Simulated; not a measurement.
# Sensitivity of the G0W0 gap of Ga2Se3 (Cc)

Aim: change settings of a G0W0 run on Ga2Se3 (Cc) and see what moves.

Program: an electronic-structure code. Level of theory: G0W0 on LDA, plane waves, norm-conserving pseudopotentials. Results are calculated unless marked as measured.

## Step 1: The structure

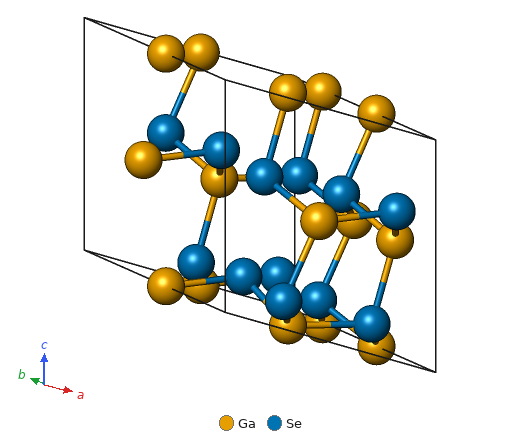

The cell as given, slightly off an axis (gallium orange, selenium blue). This picture shows the conventional cell, with its axes. Bonds to atoms that aren't drawn are left out. Some periodic images of atoms are drawn too.

Coordinates:

```cif
data_structure
_symmetry_space_group_name_H-M 'Cc'
_symmetry_Int_Tables_number 9
_cell_length_a 6.6600
_cell_length_b 11.6500
_cell_length_c 6.6600
_cell_angle_alpha 90.000
_cell_angle_beta 108.120
_cell_angle_gamma 90.000
_cell_volume 491.12
loop_
_atom_site_label
_atom_site_type_symbol
_atom_site_symmetry_multiplicity
_atom_site_Wyckoff_symbol
_atom_site_fract_x
_atom_site_fract_y
_atom_site_fract_z
_atom_site_occupancy
Ga1 Ga 4 a 0.96990 0.75680 0.99670 1
Ga2 Ga 4 a 0.50000 0.92020 0.00000 1
Se1 Se 4 a 0.35890 0.74280 0.10730 1
Se2 Se 4 a 0.83220 0.58180 0.11160 1
Se3 Se 4 a 0.86880 0.92070 0.13680 1
```

The cell and positions come from the Crystallography Open Database and are kept as given unless a step says otherwise.

## Step 2: The base run: 2×2×2 mesh, 557 empty bands, screening to 100 eV, norm-conserving files

G0W0 replaces the xc potential by the self-energy, built once from these orbitals. Only a window of levels is corrected, while the sums run over the empty bands that the input names. This step takes norm-conserving files.

Contents of input.yaml:

```yaml
crystal:
  lattice:
    - [3.33, -5.825, 0.0]
    - [3.33, 5.825, 0.0]
    - [-2.0713146338, 0.0, 6.3297121331]
  atoms:
    - { symbol: Ga, position: [0.2131, 0.7267, 0.9967] }
    - { symbol: Ga, position: [0.7267, 0.2131, 0.4967] }
    - { symbol: Ga, position: [0.5798, 0.4202, 0.0] }
    - { symbol: Ga, position: [0.4202, 0.5798, 0.5] }
    - { symbol: Se, position: [0.6161, 0.1017, 0.1073] }
    - { symbol: Se, position: [0.1017, 0.6161, 0.6073] }
    - { symbol: Se, position: [0.2504, 0.414, 0.1116] }
    - { symbol: Se, position: [0.414, 0.2504, 0.6116] }
    - { symbol: Se, position: [0.9481, 0.7895, 0.1368] }
    - { symbol: Se, position: [0.7895, 0.9481, 0.6368] }
kpoints:
  mp_grid: { grid: [2, 2, 2] }
hamiltonian:
  xc: lda
  pseudopotentials: { kind: nc }
scf:
  occupations: { method: fixed }
gw:
  n_empty_bands: 557
  ecut_chi: 100
  qp_bands: [v3, c3]
  qp_kpoints: band_edges
  screening: { model: contour_deformation }
```

On the command line:

```bash
$ dft run input.yaml --threads 4 --pin off --max-ram 138240MiB --backend cuda --events-out ev --progress --plain --runs-dir out --devices 1 --max-vram 26GiB
```

Log:

```text
GPUs: using 1 of 1 available (devices: 1).
Engine: dft, x86_64-unknown-linux-gnu
Pseudopotentials: kind: nc
Pseudopotential: Ga, nc, valence charge 13, recommended cutoff 1088.45545 eV (normal), Ga.nc.paw (PseudoDojo's, or run here from an input of PseudoDojo's: the run reads no file of this project's for it)
Pseudopotential: Se, nc, valence charge 16, recommended cutoff 1170.089609 eV (normal), Se.nc.paw (PseudoDojo's, or run here from an input of PseudoDojo's: the run reads no file of this project's for it)
Functional definition: SPW92
  exchange = slater_x
  correlation = pw_c
concurrent solve slots: 3 of 4 are kept, ahead of what memory takes: no pass of the eigensolver takes more rounds on 3
device memory: the entry about to start is reckoned to put 5.9 GiB on a device that reports 41.6 GiB free (of which the cap on the GPU budget leaves the run 26.0 GiB)
GPU FFT provider: cuFFT
GPU libraries: cuBLAS 13.8.2, cuFFT 12.4.0, cuSOLVER 12.3.4
Crystal: 10 atoms, lattice volume = 245.558 Å³
Basis set: ecut = 1170.089609 eV, 22351 PW (Γ)
Bands: 89, of which v1, the nominal top of the filled ones, is band 74 counted from 1 (73 counted from 0)
Symmetry: 2 space group operations
Space group: Cc (ITA 9), of the structure as read, at distance tolerance 6.3e-5 Å
k-points: 6 of 8
Non-local potential: Ga, projectors of the file, l = 0: 2, l = 1: 2, l = 2: 2
Non-local potential: Se, projectors of the file, l = 0: 2, l = 1: 2, l = 2: 2
Initial density: superposition of atomic densities (chi_scale 0.1, normalization cell, long waves kept (reshape's long-wave potential 0.07 eV rms))
Initial wavefunctions: pseudopotential atomic-orbital guess
GPU buffer pool allocated for 421875 grid points (all kernels)
GPU transforms: local potential and band sums: pruned to the plane-wave sphere, on 75×75×75
Functional: x = slater, c = lda
SCF iter   1: F=—  HF=-28104.792752 eV  |F-HF|=—  |Δ(HF+E_count)|=         —  Δρ=4.74e-2  dr2=7.59e0  ethr=3.10e-3  ⟨swp⟩=5.0  Hψ=1659  notcnv=0  defer=74
preconditioner: auto → Resta (q_TF=auto, 2.508 Å⁻¹)  ε∞=3.2  [insulator: Δε(μ)=0.789 eV  Ē_g=15.055 eV  n_scr=64 (ndim 8)  ℏωp=22.2 eV  f_vac=0.018  ε∞_Penn≈3.2]
SCF iter   2: F=—  HF=-28102.412598 eV  |F-HF|=—  |Δ(HF+E_count)|=    2.38e0  Δρ=1.93e-2  dr2=8.97e-1  ethr=3.10e-3  ⟨swp⟩=3.3  Hψ=809  notcnv=0  defer=70
SCF iter   3: F=—  HF=-28102.157541 eV  |F-HF|=—  |Δ(HF+E_count)|=   2.55e-1  Δρ=5.84e-3  dr2=6.73e-2  ethr=6.06e-4  ⟨swp⟩=3.3  Hψ=866  notcnv=0  defer=78
SCF iter   4: F=—  HF=-28102.143702 eV  |F-HF|=—  |Δ(HF+E_count)|=   1.38e-2  Δρ=2.20e-3  dr2=6.11e-3  ethr=4.55e-5  ⟨swp⟩=3.0  Hψ=808  notcnv=0  defer=78
SCF iter   5: F=—  HF=-28102.141907 eV  |F-HF|=—  |Δ(HF+E_count)|=   1.79e-3  Δρ=4.91e-4  dr2=3.84e-4  ethr=4.13e-6  ⟨swp⟩=2.0  Hψ=746  notcnv=0  defer=78
[...]
NSCF: frozen V_eff on 1 k-points
device memory: the entry about to start is reckoned to put 1.7 GiB on a device that reports 41.5 GiB free (of which the cap on the GPU budget leaves the run 26.0 GiB)
NSCF: frozen V_eff on 1 k-points
SCF converged after 8 iterations
Free energy (F): -28102.141989 eV
Harris-Foulkes:  -28102.141988 eV  (|F-HF|=1.37e-8)
Internal energy: -28102.141989 eV  (E = F + TS)
E sigma→0 (E₀):  -28102.141989 eV
Fermi energy:    7.463983 eV
--- Per-component energies (eV) ---
  E_band       = -2610.592504
  E_kinetic    = 19602.106113
  E_local      = -23308.724700  (includes V_loc(G=0)·N_el)
  E_nonlocal   = -12459.699629
  E_hartree    = 8890.395044
  E_xc         = -6134.383758
  E_vxc        = -4225.069233  (∫ρ·V_xc dr)
  E_ewald      = -14691.835058
  E_smearing   = -0.000000  (= −TS)
  E_closure    = 0.000000  (closes the sum)
  Σ components = -28102.141989   (vs F -28102.141989, Δ=0.00e0)
--- Band table (eV; the first three rows and the last of 6) ---
  k-point 0: bands = [... 70 lower, 6.4773, 6.9520, 7.2742, 7.4640, 8.4292, 9.0439, 9.8495, 10.3077, ... 11 higher]
  k-point 1: bands = [... 70 lower, 6.5188, 6.5188, 7.0496, 7.0496, 9.4626, 9.4626, 10.1162, 10.1162, ... 11 higher]
  k-point 2: bands = [... 70 lower, 5.7964, 5.9991, 6.5271, 7.2713, 9.7778, 9.9305, 10.0353, 10.5872, ... 11 higher]
  k-point 5: bands = [... 70 lower, 5.7071, 5.7071, 6.6052, 6.6052, 9.9894, 9.9894, 10.1755, 10.1755, ... 11 higher]
--- G₀W₀: contour deformation, 7 samples at zero and on the imaginary axis and 1 off it, 8 q-points, 557 empty bands' worth ---
  eigenvalues of the whole cell's RPA ε∞ on this k-mesh (on a slab, of 1 + 4πα/V) = 13.3250, 15.4383, 20.9875; static W/v taken at q = 0 is 0.061107
  bands read: the sum over 631 bands ends inside a degenerate multiplet in 2 slots, whose members it reads at an even weight; the widest, k=1: bands 631 to 632 (counted from 1) at 1/2 each
  gw.qp_kpoints: band_edges: 6 of 6 stored k-points solved, in 1 pass; an edge of the gap read off the rows below is read off those points alone
    ik  band        ε_KS         Σx   Σc(E_QP)       V_xc       Z   E_QP_lin       E_QP  E_QP is
     0    72      6.9520   -18.6022     1.9361   -16.3880  0.7316     6.6707     6.6739  root
     0    73      7.2742   -18.2303     1.9982   -15.9381  0.7260     6.9764     6.9802  root
     0    74      7.4640   -18.1245     2.0546   -15.7594  0.7237     7.1492     7.1535  root
     0    75      8.4292   -10.4233    -3.8453   -14.9243  0.7520     9.1087     9.0850  root
     0    76      9.0439    -9.7150    -3.9471   -14.2783  0.7507     9.6804     9.6601  root
     0    77      9.8495    -8.3926    -4.1823   -13.0804  0.7495    10.3682    10.3551  root
     1    72      6.5188   -18.1945     2.0513   -15.8471  0.7274     6.2189     6.2228  root
     1    73      7.0496   -17.8401     2.1525   -15.3630  0.7196     6.7199     6.7251  root
[...]
5    74      6.6052   -17.0909     2.3175   -14.4261  0.7066     6.2513     6.2580  root
     5    75      9.9894    -9.4509    -4.1015   -14.1304  0.7467    10.5856    10.5674  root
     5    76      9.9894    -9.4509    -4.1015   -14.1304  0.7467    10.5856    10.5674  root
     5    77     10.1755   -10.4017    -4.1286   -15.1406  0.7398    10.8069    10.7859  root
```

Run time: 32 s. Hardware: 1 × NVIDIA H100 80GB HBM3 (shared by 3 runs) with 4 threads of AMD EPYC 7R13 (Zen 3), shared host; peak memory 3.6 GiB.

The column dr2 measures how far the density is from self-consistency, as an energy; F and HF (Harris–Foulkes) agree once it is small.

This step gave:

```
bands summed                                 : 631
RPA ε∞ on this mesh (eigenvalues)            : 13.33, 15.44, 20.99
plane waves in the screening matrix          : 577
q-points in the mesh                         : 8
G0W0 gap on the mesh                         : 1.931 eV
k of the valence top                         : 0, 0, 0
k of the conduction bottom                   : 0, 0, 0
starting gap on the mesh                     : 0.9652 eV
Z at the valence top                         : 0.7237
Z at the conduction bottom                   : 0.7520
least direct G0W0 gap on the computed points : 1.931 eV
```

The gap on the mesh goes from 0.97 eV to 1.93 eV, a correction of +0.97 eV. Between the two edge states, bare exchange in place of the xc potential would open the gap by 6.87 eV, and correlation takes back 5.90 eV.

## Step 3: Variant: norm-conserving files, smooth pair densities

Changes to input.yaml since step 2:

```diff
@@ -24,4 +24,4 @@
 gw:
-  n_empty_bands: 557
-  ecut_chi: 100
+  n_empty_bands: 398
+  ecut_chi: 80
   qp_bands: [v3, c3]
@@ -29 +29,2 @@
   screening: { model: contour_deformation }
+  pair_densities: pseudo
```

Log:

```text
GPUs: using 1 of 1 available (devices: 1).
[...]
GPU FFT provider: cuFFT
GPU libraries: cuBLAS 13.8.2, cuFFT 12.4.0, cuSOLVER 12.3.4
Crystal: 10 atoms, lattice volume = 245.558 Å³
Basis set: ecut = 1170.089609 eV, 22351 PW (Γ)
Bands: 89, of which v1, the nominal top of the filled ones, is band 74 counted from 1 (73 counted from 0)
[... 1 set-up line as in the run before ...]
[...]
k-points: 6 of 8
[...]
GPU buffer pool allocated for 421875 grid points (all kernels)
[...]
SCF iter   1: F=—  HF=-28104.792752 eV  |F-HF|=—  |Δ(HF+E_count)|=         —  Δρ=4.74e-2  dr2=7.59e0  ethr=3.10e-3  ⟨swp⟩=5.0  Hψ=1659  notcnv=0  defer=74
[...]
SCF iter   8: F=-28102.141989 eV  HF=-28102.141988 eV  |F-HF|=1.37e-8  |Δ(HF+E_count)|=   7.11e-7  Δρ=7.72e-6  dr2=7.18e-8  ethr=6.76e-11  ⟨swp⟩=11.8  Hψ=3136  notcnv=0
SCF 1 converged in 8 iterations: F = -28102.141989 eV  dr2 = 7.18e-8
[...]
NSCF: frozen V_eff on 6 k-points
[...]
G₀W₀ screening: q 1/6
[... further progress lines ...]
[...]
SCF converged after 8 iterations
Free energy (F): -28102.141989 eV
[...]
Internal energy: -28102.141989 eV  (E = F + TS)
E sigma→0 (E₀):  -28102.141989 eV
Fermi energy:    7.463983 eV
[...]
--- Band table (eV; the first three rows and the last of 6) ---
  k-point 0: bands = [... 70 lower, 6.4773, 6.9520, 7.2742, 7.4640, 8.4292, 9.0439, 9.8495, 10.3077, ... 11 higher]
  k-point 1: bands = [... 70 lower, 6.5188, 6.5188, 7.0496, 7.0496, 9.4626, 9.4626, 10.1162, 10.1162, ... 11 higher]
  k-point 2: bands = [... 70 lower, 5.7964, 5.9991, 6.5271, 7.2713, 9.7778, 9.9305, 10.0353, 10.5872, ... 11 higher]
  k-point 5: bands = [... 70 lower, 5.7071, 5.7071, 6.6052, 6.6052, 9.9894, 9.9894, 10.1755, 10.1755, ... 11 higher]
[...]
0    72      6.9520   -17.8619     2.5324   -14.6151  0.7344     6.2054     6.2375  root
     0    73      7.2742   -17.5908     2.5819   -14.2879  0.7288     6.5188     6.5532  root
     0    74      7.4640   -17.5280     2.6378   -14.1579  0.7265     6.6953     6.7318  root
     0    75      8.4292    -9.7176    -3.4986   -13.3441  0.7532     8.5576     8.5570  root
     0    76      9.0439    -8.8554    -3.6728   -12.7404  0.7519     9.2577     9.2560  root
     0    77      9.8495    -7.4879    -3.9525   -11.7014  0.7509    10.1134    10.1105  root
     1    72      6.5188   -17.5772     2.6423   -14.2106  0.7298     5.7600     5.7945  root
     1    73      7.0496   -17.3271     2.7307   -13.8592  0.7222     6.2724     6.3124  root
[...]
5    74      6.6052   -16.7297     2.8678   -13.1338  0.7088     5.8344     5.8771  root
     5    75      9.9894    -8.5526    -3.8071   -12.5778  0.7481    10.2094    10.2075  root
     5    76      9.9894    -8.5526    -3.8071   -12.5778  0.7481    10.2094    10.2075  root
     5    77     10.1755    -9.4761    -3.7563   -13.4111  0.7414    10.3554    10.3542  root
```

It took 13 s on 1 × NVIDIA H100 80GB HBM3 (shared by 3 runs) with 4 threads; peak memory 2.8 GiB; 24 s of CPU time.

The G0W0 gap on the mesh is 1.825 eV.

Against the base:

```
              setting  base  variant
          empty bands   557      398
screening cutoff (eV)   100       80
       pair densities     -   pseudo
```

```
                                    quantity  variant   base
                    starting gap on the mesh    0.965  0.965
                        G0W0 gap on the mesh    1.825  1.931
least direct G0W0 gap on the computed points    1.825  1.931
                        Z at the valence top    0.726  0.724
                  Z at the conduction bottom    0.753  0.752
```

## Step 4: What came out

| Property | Result |
| --- | --- |
| base | 1.93 eV, 32 s |
| norm-conserving files, smooth pair densities | 1.83 eV, 13 s |

**Reading.** Norm-conserving files, smooth pair densities: the gap moves by −0.11 eV and the time by a factor of 0.42. The variant differs from the base in empty bands, screening cutoff and pair densities together, so the change can't be laid to one of them. All runs here use a coarse mesh and modest cutoffs; they test settings and are not final values. The 2×2×2 mesh is coarse for this cell (its supercell is 13 Å along the shortest edge). The RPA ε∞ on it, from the LDA start, is 13.33, 15.44 and 20.99; such meshes misread the long-range screening, most where the gap is narrow. The many-body steps are scalar-relativistic: spin-orbit coupling is not in them.

[Paths, hosts, dates, memory and timing lines, banners, echoed tables and standing remarks are left out of the program output.]

[Logs are printed without paths, hosts, clocks, repeated set-up lines and the standing remarks that a program may print on its own settings, such as how far it seeks lower states.]

[Runs of the session that timed out or met a known fault of the program may be left out.]

[Cells called generated may have been cut or substituted from an entry of the Crystallography Open Database or the Materials Project.]

[Hosts, paths, dates, database ids (printed as entryN), source tags and the programs' standing remarks are cut or masked in the printed files.]
